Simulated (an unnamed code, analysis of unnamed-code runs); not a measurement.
# Zn_i (4-fold void) in Li2ZnCl4 (Fd-3m), charge −1

Wanted: the geometry of Zn_i (4-fold void) at charge −1 in Li2ZnCl4 (Fd-3m), and the states that it brings. We take a cell of 56 host atoms with 1 Zn put in.

Calculated with the unnamed code; plane-wave PAW DFT, PBEsol; relaxation and single points of a defect supercell at fixed charge in a uniform background.

**1. Set-up**

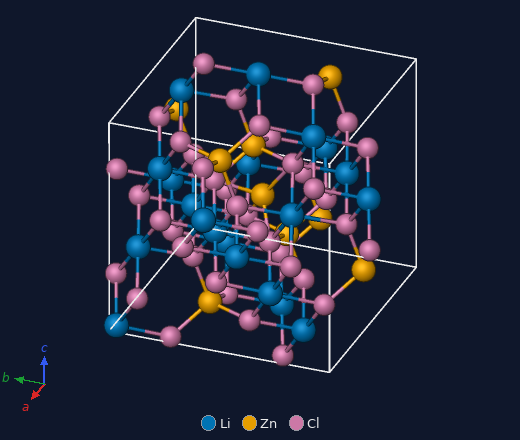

Start, viewed from a free direction; lithium blue, zinc orange, chlorine pink. Some periodic images of atoms are drawn too.

The cell holds 57 atoms: 16 Li, 9 Zn and 32 Cl. Its edges and angles: a = 10.232 Å, b = 10.232 Å, c = 10.232 Å, α = 90.0°, β = 90.0°, γ = 90.0°. It derives from Li2ZnCl4 (space group Fd-3m). Nearest the centre at fractional (0.125, 0.409, 0.341): Zn57 at 0.00 Å, Zn21 at 2.27 Å, Zn18 at 2.27 Å, Cl49 at 2.27 Å, Cl46 at 2.27 Å, Cl31 at 2.64 Å, Cl33 at 2.64 Å, Cl41 at 2.96 Å. The cell carries charge −1.

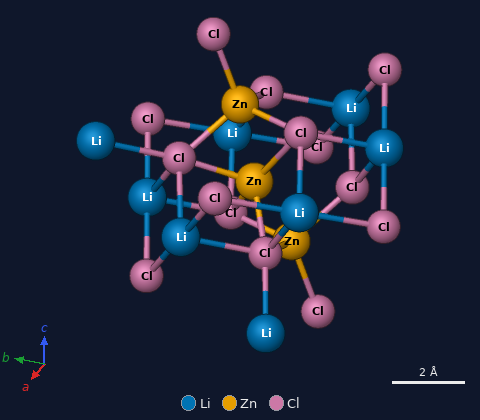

The atoms within 5 Å of the centre.

Known beforehand: the electronic dielectric constant, 3.24, and the static one, 8.04, from a response run on this crystal (DFPT, PBEsol) at that run's own cell.

The cell's shortest repeat is 10.2 Å.

The run is spin-polarised, with the moment locked to 1 μB.

**2. Relaxing the atoms, PBEsol**

Each atom starts 0.05 Å or so off its site in a random direction: a symmetric start keeps its symmetry, and would miss off-centre moves and Jahn–Teller distortions. Forces are taken at the zone centre alone. The cell holds 1 electron more than the neutral one, with a uniform background that keeps it neutral on the whole. The electron count is odd, so at least one spin is unpaired; this run locks the moment at 1 μB.

qm1_M1.relax_smeared/input.yaml reads:

```yaml
crystal:
  lattice:
    - [10.23227833, 0.0, 0.0]
    - [0.0, 10.23227833, 0.0]
    - [0.0, 0.0, 10.23227833]
  atoms:
    - { symbol: Li, position: [0.375, 0.375, 0.625] }
    - { symbol: Li, position: [0.375, 0.875, 0.125] }
    - { symbol: Li, position: [0.875, 0.375, 0.125] }
    - { symbol: Li, position: [0.875, 0.875, 0.625] }
    - { symbol: Li, position: [0.375, 0.125, 0.875] }
    - { symbol: Li, position: [0.375, 0.625, 0.375] }
    - { symbol: Li, position: [0.875, 0.125, 0.375] }
    - { symbol: Li, position: [0.875, 0.625, 0.875] }
    - { symbol: Li, position: [0.125, 0.125, 0.625] }
    - { symbol: Li, position: [0.125, 0.625, 0.125] }
    - { symbol: Li, position: [0.625, 0.125, 0.125] }
    - { symbol: Li, position: [0.625, 0.625, 0.625] }
    - { symbol: Li, position: [0.125, 0.375, 0.875] }
    - { symbol: Li, position: [0.125, 0.875, 0.375] }
    - { symbol: Li, position: [0.625, 0.375, 0.375] }
    - { symbol: Li, position: [0.625, 0.875, 0.875] }
    - { symbol: Zn, position: [0.0, 0.0, 0.0] }
    - { symbol: Zn, position: [0.0, 0.5, 0.5] }
    - { symbol: Zn, position: [0.5, 0.0, 0.5] }
    - { symbol: Zn, position: [0.5, 0.5, 0.0] }
    - { symbol: Zn, position: [0.25, 0.25, 0.25] }
    - { symbol: Zn, position: [0.25, 0.75, 0.75] }
    - { symbol: Zn, position: [0.75, 0.25, 0.75] }
    - { symbol: Zn, position: [0.75, 0.75, 0.25] }
    - { symbol: Cl, position: [0.37837204, 0.12162796, 0.12162796] }
    - { symbol: Cl, position: [0.37837204, 0.62162796, 0.62162796] }
    - { symbol: Cl, position: [0.87837204, 0.12162796, 0.62162796] }
    - { symbol: Cl, position: [0.87837204, 0.62162796, 0.12162796] }
    - { symbol: Cl, position: [0.37162796, 0.37162796, 0.87162796] }
    - { symbol: Cl, position: [0.37162796, 0.87162796, 0.37162796] }
    - { symbol: Cl, position: [0.87162796, 0.37162796, 0.37162796] }
    - { symbol: Cl, position: [0.87162796, 0.87162796, 0.87162796] }
    - { symbol: Cl, position: [0.37837204, 0.37837204, 0.37837204] }
    - { symbol: Cl, position: [0.37837204, 0.87837204, 0.87837204] }
    - { symbol: Cl, position: [0.87837204, 0.37837204, 0.87837204] }
    - { symbol: Cl, position: [0.87837204, 0.87837204, 0.37837204] }
    - { symbol: Cl, position: [0.37162796, 0.12837204, 0.62837204] }
    - { symbol: Cl, position: [0.37162796, 0.62837204, 0.12837204] }
    - { symbol: Cl, position: [0.87162796, 0.12837204, 0.12837204] }
    - { symbol: Cl, position: [0.87162796, 0.62837204, 0.62837204] }
    - { symbol: Cl, position: [0.12837204, 0.37162796, 0.62837204] }
    - { symbol: Cl, position: [0.12837204, 0.87162796, 0.12837204] }
    - { symbol: Cl, position: [0.62837204, 0.37162796, 0.12837204] }
    - { symbol: Cl, position: [0.62837204, 0.87162796, 0.62837204] }
    - { symbol: Cl, position: [0.12837204, 0.12837204, 0.87162796] }
    - { symbol: Cl, position: [0.12837204, 0.62837204, 0.37162796] }
    - { symbol: Cl, position: [0.62837204, 0.12837204, 0.37162796] }
    - { symbol: Cl, position: [0.62837204, 0.62837204, 0.87162796] }
    - { symbol: Cl, position: [0.12162796, 0.37837204, 0.12162796] }
    - { symbol: Cl, position: [0.12162796, 0.87837204, 0.62162796] }
    - { symbol: Cl, position: [0.62162796, 0.37837204, 0.62162796] }
    - { symbol: Cl, position: [0.62162796, 0.87837204, 0.12162796] }
    - { symbol: Cl, position: [0.12162796, 0.12162796, 0.37837204] }
    - { symbol: Cl, position: [0.12162796, 0.62162796, 0.87837204] }
    - { symbol: Cl, position: [0.62162796, 0.12162796, 0.87837204] }
    - { symbol: Cl, position: [0.62162796, 0.62162796, 0.37837204] }
    - { symbol: Zn, position: [0.125, 0.408707, 0.341293] }
  host:
    repeats: [1, 1, 1]
    atoms:
      - { symbol: Li, position: [0.375, 0.375, 0.625] }
      - { symbol: Li, position: [0.375, 0.875, 0.125] }
      # ... 54 more atoms of the perfect host
total_charge: -1
basis:
  ecutwfc: 420
  xc_grid: 2
hamiltonian:
  xc: pbesol
  pseudopotentials: { kind: paw, paw: { folder: soft_1 }, xc_functional: pbe }
kpoints:
  mp_grid: { grid: [1, 1, 1] }
magnetization:
  spin_polarized: true
  initial_magnetization: 1
  spin_locking: { lock_magnetization: hard }
scf:
  occupations: { method: fermi_dirac, width: 0.01 }
  max_iter: 60
output:
  forces: true
  charged_corrections:
    epsilon: 3.24
    static_epsilon: 8.04
    defect_position: [0.125, 0.408707, 0.341293]
relax:
  f_tol: 0.01
  max_steps: 80
  random_displacement: { amplitude: 0.05, seed: 6555 }
checkpoint:
  write: "../qm1_M1.relax_smeared.run"
  compress: false
  write_wavefunctions: true
  write_every: 100000
```

On the command line:

```console
$ dft run input.yaml --threads 4 --pin off --max-ram 7536MiB --backend cpu --events-out ev --progress --plain --runs-dir out
```

Numbers of over 12 decimals in the logs are rounded to 6 here.

Log:

```text
[... repeated set-up lines and file paths are left out, and long positions are rounded to six places ...]
Engine: dft, aarch64-unknown-linux-gnu
Pseudopotentials: kind: paw
Pseudopotential: Li, paw, valence charge 3, recommended cutoff 420 eV (normal), soft_1/Li.paw
Pseudopotential: Zn, paw, valence charge 12, recommended cutoff 420 eV (normal), soft_1/Zn.paw
Pseudopotential: Cl, paw, valence charge 7, recommended cutoff 420 eV (normal), soft_1/Cl.paw
Functional definition: PBEsol
  exchange = pbesol_x
  correlation = pbesol_c
Crystal: 57 atoms, lattice volume = 1071.315 Å³
Basis set: ecut = 420 eV, 20863 PW (Γ), exchange–correlation on 144×144×144 points (8 copies of the dense FFT grid, shifted against one another)
Bands: 248, of which v1, the nominal top of the filled ones, is band 191 counted from 1 (190 counted from 0)
Symmetry: 1 space group operations
k-points: 1
Non-local potential: Li, projectors of the file, l = 0: 3, l = 1: 2, l = 2: 1
Non-local potential: Zn, projectors of the file, l = 0: 2, l = 1: 2, l = 2: 3, l = 3: 1
Non-local potential: Cl, projectors of the file, l = 0: 2, l = 1: 2, l = 2: 1
PAW form: soft (Blöchl's): semilocal exchange-correlation on the pseudo side does not see the compensation charge
PAW frozen core: Zn, regenerated for the run's functional, and the local potential with it (the file was generated under x = pbe(κ = 0.804, μ = 0.219515), c = pbe(β = 0.066725))
PAW frozen core: Cl, regenerated for the run's functional, and the local potential with it (the file was generated under x = pbe(κ = 0.804, μ = 0.219515), c = pbe(β = 0.066725))
PAW one-centre angular grid: Li, 110 points (default); XC on 64 Gauss nodes
PAW one-centre angular grid: Zn, 590 points (default); XC on 64 Gauss nodes
PAW one-centre angular grid: Cl, 110 points (default); XC on 64 Gauss nodes
Initial density: superposition of atomic densities (chi_scale 0.1, normalization cell, long waves kept (reshape's long-wave potential 0.47 eV rms))
Starting moments: Σ|m| = 1 μB on 57 of 57 sites
Initial wavefunctions: pseudopotential atomic-orbital guess
Functional: x = pbesol(κ = 0.804, μ = 0.123457), c = pbesol(β = 0.046)
SCF iter   1: F=—  HF=-66816.756828 eV  |F-HF|=—  |Δ(HF+E_count)|=         —  Δρ=4.20e-2 (↑4.12e-2 ↓4.20e-2)  dr2=6.46e1  dr2_m=4.27e-2  M=1.000 μB ∫|m|=1.012 μB  β_m=0.30  ethr=3.10e-3  ⟨swp⟩=8.0  Hψ=2718  notcnv=0  defer=88
preconditioner: auto → Resta (q_TF=auto, 2.296 Å⁻¹)  ε∞=3.4  [insulator: Δε(μ)=0.929 eV  Ē_g=13.588 eV  σ=0.010 eV  W_gap=1.00  n_scr=202 (ndim 8)  ℏωp=21.2 eV  f_vac=0.000  D(μ)=0.00/eV (n_scr^D=0)  ε∞_Penn≈3.4]
spin=Collinear: Resta preconditioning applied to the charge; magnetization (m = ρ↑ − ρ↓) channel mixes plain (no charge-response kernel on spin).
SCF iter   2: F=—  HF=-66800.754648 eV  |F-HF|=—  |Δ(HF+E_count)|=    1.60e1  Δρ=1.88e-2 (↑1.79e-2 ↓1.88e-2)  dr2=1.57e1  dr2_m=1.29e-2  M=1.000 μB ∫|m|=1.019 μB  β_m=0.41  ethr=3.10e-3  ⟨swp⟩=3.0  Hψ=883  notcnv=0  defer=102
SCF iter   3: F=—  HF=-66796.097202 eV  |F-HF|=—  |Δ(HF+E_count)|=    4.66e0  Δρ=4.73e-3 (↑4.33e-3 ↓4.73e-3)  dr2=1.06e0  dr2_m=3.70e-3  M=1.000 μB ∫|m|=1.042 μB  β_m=0.51  ethr=3.10e-3  ⟨swp⟩=3.0  Hψ=887  notcnv=0  defer=100
SCF iter   4: F=—  HF=-66796.008281 eV  |F-HF|=—  |Δ(HF+E_count)|=   8.89e-2  Δρ=2.14e-3 (↑2.14e-3 ↓2.11e-3)  dr2=2.15e-1  dr2_m=6.39e-4  M=1.000 μB ∫|m|=1.068 μB  β_m=0.72  ethr=2.79e-4  ⟨swp⟩=2.5  Hψ=875  notcnv=0  defer=100
SCF iter   5: F=—  HF=-66796.148683 eV  |F-HF|=—  |Δ(HF+E_count)|=   1.40e-1  Δρ=1.74e-3 (↑1.74e-3 ↓1.63e-3)  dr2=1.11e-1  dr2_m=2.01e-4  M=1.000 μB ∫|m|=1.090 μB  β_m=0.81  ethr=5.65e-5  ⟨swp⟩=3.5  Hψ=712  notcnv=0  defer=100
SCF iter   6: F=—  HF=-66796.159561 eV  |F-HF|=—  |Δ(HF+E_count)|=   1.09e-2  Δρ=1.30e-3 (↑1.30e-3 ↓1.30e-3)  dr2=4.30e-2  dr2_m=2.99e-6  M=1.000 μB ∫|m|=1.102 μB  β_m=0.62  ethr=2.92e-5  ⟨swp⟩=3.0  Hψ=879  notcnv=0  defer=100
SCF iter   7: F=—  HF=-66796.142097 eV  |F-HF|=—  |Δ(HF+E_count)|=   1.75e-2  Δρ=1.97e-4 (↑1.96e-4 ↓1.97e-4)  dr2=1.91e-3  dr2_m=1.81e-6  M=1.000 μB ∫|m|=1.103 μB  β_m=0.77  ethr=1.13e-5  ⟨swp⟩=3.0  Hψ=700  notcnv=0  defer=100
SCF iter   8: F=—  HF=-66796.144009 eV  |F-HF|=—  |Δ(HF+E_count)|=   1.91e-3  Δρ=6.83e-5 (↑6.83e-5 ↓6.32e-5)  dr2=1.92e-4  dr2_m=6.41e-7  M=1.000 μB ∫|m|=1.105 μB  β_m=0.84  ethr=5.02e-7  ⟨swp⟩=2.0  Hψ=688  notcnv=0  defer=100
SCF iter   9: F=—  HF=-66796.144209 eV  |F-HF|=—  |Δ(HF+E_count)|=   2.00e-4  Δρ=5.61e-5 (↑5.61e-5 ↓5.61e-5)  dr2=8.41e-5  dr2_m=5.55e-8  M=1.000 μB ∫|m|=1.105 μB  β_m=0.68  ethr=5.04e-8  ⟨swp⟩=2.0  Hψ=681  notcnv=0  defer=100
SCF iter  10: F=—  HF=-66796.144183 eV  |F-HF|=—  |Δ(HF+E_count)|=   2.58e-5  Δρ=1.49e-5 (↑1.40e-5 ↓1.49e-5)  dr2=6.17e-6  dr2_m=2.44e-8  M=1.000 μB ∫|m|=1.106 μB  β_m=0.68  ethr=2.21e-8  ⟨swp⟩=2.0  Hψ=681  notcnv=0  defer=100
SCF iter  11: F=-66796.144187 eV  HF=-66796.144187 eV  |F-HF|=6.26e-7  |Δ(HF+E_count)|=   3.20e-6  Δρ=3.75e-6 (↑3.75e-6 ↓3.64e-6)  dr2=5.58e-7  dr2_m=4.51e-9  M=1.000 μB ∫|m|=1.106 μB  ethr=6.56e-10  ⟨swp⟩=4.0  Hψ=1519  notcnv=0
SCF 1 converged in 11 iterations: F = -66796.144187 eV  dr2 = 5.58e-7
  greatest PAW one-centre occupation: 1.000 electrons in one spin orbital (limit 2), on the Li atom at site 14 (counted from 0), in its partial waves of l = 0
relax step   1: F+E_penalty+E_count = -66796.14418719 eV  Δ(F+E_penalty+E_count) = +0.000e0 eV  max|allowed force component| = 3.460e0 eV/Å  Δτ_max = 0.0000 Å  (11 SCF iters, dr2 threshold 2.50e-6 eV, accepted)
[... the SCF cycles and remarks between the steps are left out from here to the last step ...]
relax step   2: F+E_penalty+E_count = -66797.52977956 eV  Δ(F+E_penalty+E_count) = -1.386e0 eV  max|allowed force component| = 1.806e0 eV/Å  Δτ_max = 0.1453 Å  (6 SCF iters, dr2 threshold 1.00e-4 eV, accepted)
relax step   3: F+E_penalty+E_count = -66798.29903239 eV  Δ(F+E_penalty+E_count) = -7.693e-1 eV  max|allowed force component| = 3.908e-1 eV/Å  Δτ_max = 0.1943 Å  (6 SCF iters, dr2 threshold 1.00e-4 eV, accepted)
relax step   4: F+E_penalty+E_count = -66798.52805543 eV  Δ(F+E_penalty+E_count) = -2.290e-1 eV  max|allowed force component| = 2.472e-1 eV/Å  Δτ_max = 0.2000 Å  (7 SCF iters, dr2 threshold 9.55e-6 eV, accepted)
relax step   5: F+E_penalty+E_count = -66798.58428716 eV  Δ(F+E_penalty+E_count) = -5.623e-2 eV  max|allowed force component| = 2.054e-1 eV/Å  Δτ_max = 0.1512 Å  (8 SCF iters, dr2 threshold 3.82e-6 eV, accepted)
relax step   6: F+E_penalty+E_count = -66798.60771730 eV  Δ(F+E_penalty+E_count) = -2.343e-2 eV  max|allowed force component| = 8.971e-2 eV/Å  Δτ_max = 0.1388 Å  (7 SCF iters, dr2 threshold 1.69e-5 eV, accepted)
relax step   7: F+E_penalty+E_count = -66798.62066901 eV  Δ(F+E_penalty+E_count) = -1.295e-2 eV  max|allowed force component| = 4.079e-2 eV/Å  Δτ_max = 0.0498 Å  (8 SCF iters, dr2 threshold 1.54e-6 eV, accepted)
relax step   8: F+E_penalty+E_count = -66798.62239661 eV  Δ(F+E_penalty+E_count) = -1.728e-3 eV  max|allowed force component| = 1.258e-2 eV/Å  Δτ_max = 0.0247 Å  (8 SCF iters, dr2 threshold 3.18e-7 eV, accepted)
SCF iter   1: F=—  HF=-66798.622243 eV  |F-HF|=—  |Δ(HF+E_count)|=         —  Δρ=2.57e-4 (↑2.24e-4 ↓2.57e-4)  dr2=1.78e-3  dr2_m=1.34e-5  M=1.000 μB ∫|m|=1.079 μB  β_m=0.30  ethr=5.68e-6  ⟨swp⟩=6.0  Hψ=1367  notcnv=0  defer=103
SCF iter   2: F=—  HF=-66798.622047 eV  |F-HF|=—  |Δ(HF+E_count)|=   1.96e-4  Δρ=1.80e-4 (↑1.57e-4 ↓1.80e-4)  dr2=8.12e-4  dr2_m=5.60e-6  M=1.000 μB ∫|m|=1.079 μB  β_m=0.62  ethr=4.68e-7  ⟨swp⟩=1.5  Hψ=573  notcnv=0  defer=103
SCF iter   3: F=—  HF=-66798.621917 eV  |F-HF|=—  |Δ(HF+E_count)|=   1.30e-4  Δρ=2.47e-5 (↑2.38e-5 ↓2.47e-5)  dr2=2.09e-5  dr2_m=8.53e-8  M=1.000 μB ∫|m|=1.079 μB  β_m=0.67  ethr=2.13e-7  ⟨swp⟩=2.5  Hψ=650  notcnv=0  defer=103
SCF iter   4: F=—  HF=-66798.622845 eV  |F-HF|=—  |Δ(HF+E_count)|=   9.29e-4  Δρ=1.31e-5 (↑1.24e-5 ↓1.31e-5)  dr2=5.34e-6  dr2_m=1.25e-8  M=1.000 μB ∫|m|=1.079 μB  β_m=0.71  ethr=5.50e-9  ⟨swp⟩=2.0  Hψ=713  notcnv=0  defer=103
SCF iter   5: F=—  HF=-66798.622845 eV  |F-HF|=—  |Δ(HF+E_count)|=   1.50e-7  Δρ=7.77e-6 (↑7.77e-6 ↓7.46e-6)  dr2=1.64e-6  dr2_m=9.79e-10  M=1.000 μB ∫|m|=1.079 μB  β_m=0.61  ethr=1.40e-9  ⟨swp⟩=2.0  Hψ=678  notcnv=0  defer=103
SCF iter   6: F=—  HF=-66798.622845 eV  |F-HF|=—  |Δ(HF+E_count)|=   5.91e-7  Δρ=1.75e-6 (↑1.70e-6 ↓1.75e-6)  dr2=1.67e-7  dr2_m=2.65e-10  M=1.000 μB ∫|m|=1.079 μB  β_m=0.81  ethr=4.30e-10  ⟨swp⟩=2.0  Hψ=657  notcnv=0  defer=103
SCF iter   7: F=-66798.622845 eV  HF=-66798.622845 eV  |F-HF|=3.34e-8  |Δ(HF+E_count)|=   3.73e-8  Δρ=1.07e-6 (↑1.02e-6 ↓1.07e-6)  dr2=3.11e-8  dr2_m=6.91e-11  M=1.000 μB ∫|m|=1.079 μB  ethr=2.62e-11  ⟨swp⟩=4.0  Hψ=1492  notcnv=0
SCF 9 converged in 7 iterations: F = -66798.622845 eV  dr2 = 3.11e-8
relax step   9: F+E_penalty+E_count = -66798.62284461 eV  Δ(F+E_penalty+E_count) = -4.480e-4 eV  max|allowed force component| = 4.755e-3 eV/Å  Δτ_max = 0.0078 Å  (7 SCF iters, accepted)
NSCF: frozen V_eff on 1 k-points
the band table was solved once a step of the walk had ended and its energy, with any forces and stress, was formed, with the checks that follow a solve (2517 applications of the Hamiltonian). They found nothing against the state; [...]
SCF converged after 7 iterations
Stability checked in part: among states of this total moment the steps that led to this state did not find it unstable. No probe was made; neither looks for a lower state of another moment (fixed_total_moment; see scf.lower_state_search)
Magnetization: 1.0000 μB (191.0000 up, 190.0000 down)
Absolute magnetization: 1.0900 μB (∫|ρ↑−ρ↓|, with the PAW one-centre terms)
Spin contamination: 0.0016 ħ² per cell (⟨S²⟩ above its minimum at these occupations)
Per-site moments (μB) at R_I (Å): [(0.00107752, 0.986967), (0.00136642, 1.028848), (0.000849786, 0.988545), [... 54 left out ...]
Free energy (F): -66798.622845 eV
Harris-Foulkes:  -66798.622845 eV  (|F-HF|=3.34e-8)
Internal energy: -66798.622845 eV  (E = F + TS)
E sigma→0 (E₀):  -66798.622845 eV
Fermi energy:    5.689208 (↑ 6.234920, ↓ 5.254404) eV
--- Per-component energies (eV) ---
  E_band       = -2036.037152
  E_kinetic    = 6506.756641
  E_local      = -30439.775673  (includes V_loc(G=0)·N_el)
  E_nonlocal   = 8112.544214
  E_hartree    = 11163.138822
  E_xc         = -4262.583489
  E_vxc        = -4381.735700  (∫ρ·V_xc dr)
  E_paw        = -37647.078223  (= ΣΔE_a)
  E_vpaw       = -4160.124013  (= ΣTr[D̂ρ^β])
  E_aug_tail   = 0.005347  (compensation charges beyond the density's cutoff)
  E_ewald      = -20241.316517
  E_core_change = 9.686033  (= ΣΔE_core)
  E_smearing   = -0.000000  (= −TS)
  E_closure    = 0.000000  (closes the sum)
  E_deformation_potential = -10.980370  (in the stress; not in F)
  Σ components = -66798.622845   (vs F -66798.622845, Δ=0.00e0)
--- Forces (eV/Å), atoms counted from 1 ---
  atom   1  Li    -0.00002935     0.00089106     0.00070634
  atom   2  Li     0.00237309     0.00071004    -0.00161971
  [... 7 atoms left out ...]
  atom  10  Li    -0.00085802     0.00061879     0.00087072
  [... 7 atoms left out ...]
  atom  18  Zn     0.00139150     0.00166737    -0.00103771
  [... 2 atoms left out ...]
  atom  21  Zn    -0.00048783     0.00241517    -0.00016583
  [... 9 atoms left out ...]
  atom  31  Cl     0.00032903    -0.00205683    -0.00016294
  [... 1 atom left out ...]
  atom  33  Cl    -0.00475526    -0.00257319    -0.00200976
  [... 7 atoms left out ...]
  atom  41  Cl    -0.00027690    -0.00074483    -0.00219113
  [... 4 atoms left out ...]
  atom  46  Cl     0.00046009    -0.00353090    -0.00164031
  [... 2 atoms left out ...]
  atom  49  Cl     0.00237749    -0.00228888     0.00368402
  [... 3 atoms left out ...]
  atom  53  Cl     0.00174321     0.00344204    -0.00186239
  [... 3 atoms left out ...]
  atom  57  Zn     0.00151123     0.00197887    -0.00081784
  max |Σ_I F_I| component: 4.88e-5 eV/Å
--- Charged-cell corrections in eV (Makov–Payne, q = -1.000 e, ε = 8.040) ---
  F (periodic)     = -66798.622845  (uncorrected; the corrections below are reported, never added to it)
  E_corr1          = +0.248312  (monopole, q²α_M/2εL)
  F Makov-Payne    = -66798.374532  (F + E_corr1; no measured alignment; for a localised charge, not one spread in a band: unchecked)
  no potential alignment in this run, which stands beside a crystal: run the host's input off dft write-host-input, and read the two finished runs by dft place-levels (neither reads a slab, a wire or a sheet, whose cell leaves a vacuum)
--- Band table (eV) ---
  k-point 0 ↑: bands = ["-40.6031", "-40.6023", "-40.5869", "-40.5854", [... 240 left out ...] "12.0989", "12.1369", "12.2143", "12.2724"]
  k-point 0 ↓: bands = ["-40.6025", "-40.6017", "-40.5860", "-40.5845", [... 240 left out ...] "12.1170", "12.1536", "12.2325", "12.2940"]
--- Relaxed structure (9 steps of the walk, 9 accepted, 0 SCFs on fresh bases) ---
  F+E_penalty+E_count = -66798.62284461 eV   max|allowed force component| = 4.755e-3 eV/Å
  atoms:
    - { symbol: Li, position: [0.378205, 0.374542, 0.632703] }
    - { symbol: Li, position: [0.375147, 0.878374, 0.128521] }
    [... 7 atoms left out ...]
    - { symbol: Li, position: [0.125021, 0.645660, 0.104803] }
    [... 7 atoms left out ...]
    - { symbol: Zn, position: [-0.003892, 0.471844, 0.511321] }
    [... 2 atoms left out ...]
    - { symbol: Zn, position: [0.253973, 0.238901, 0.278656] }
    [... 9 atoms left out ...]
    - { symbol: Cl, position: [0.846250, 0.349888, 0.360434] }
    [... 1 atom left out ...]
    - { symbol: Cl, position: [0.403959, 0.390087, 0.400813] }
    [... 7 atoms left out ...]
    - { symbol: Cl, position: [0.138918, 0.352462, 0.650698] }
    [... 4 atoms left out ...]
    - { symbol: Cl, position: [0.158022, 0.656886, 0.339951] }
    [... 2 atoms left out ...]
    - { symbol: Cl, position: [0.091559, 0.411004, 0.093177] }
    [... 3 atoms left out ...]
    - { symbol: Cl, position: [0.111062, 0.099458, 0.398182] }
    [... 3 atoms left out ...]
    - { symbol: Zn, position: [0.124937, 0.424542, 0.325337] }
```

It took 1.8 min on 4 threads of Arm Neoverse V1, shared host; peak memory 1.8 GiB.

[end of part 1 of 2]

[Logs are printed without paths, hosts, clocks, repeated set-up lines and the standing remarks that a program may print on its own settings, such as how far it seeks lower states.]

[Hosts, paths, dates, database ids (printed as entryN), source tags and the programs' standing remarks are cut or masked in the printed files.]

[A defect's name tells the site on which it was built; relaxed atoms can leave that site.]

[For some hosts the program warned that the k-mesh of the response run may be too coarse for force constants and the static dielectric constant; such warnings are not shown here.]
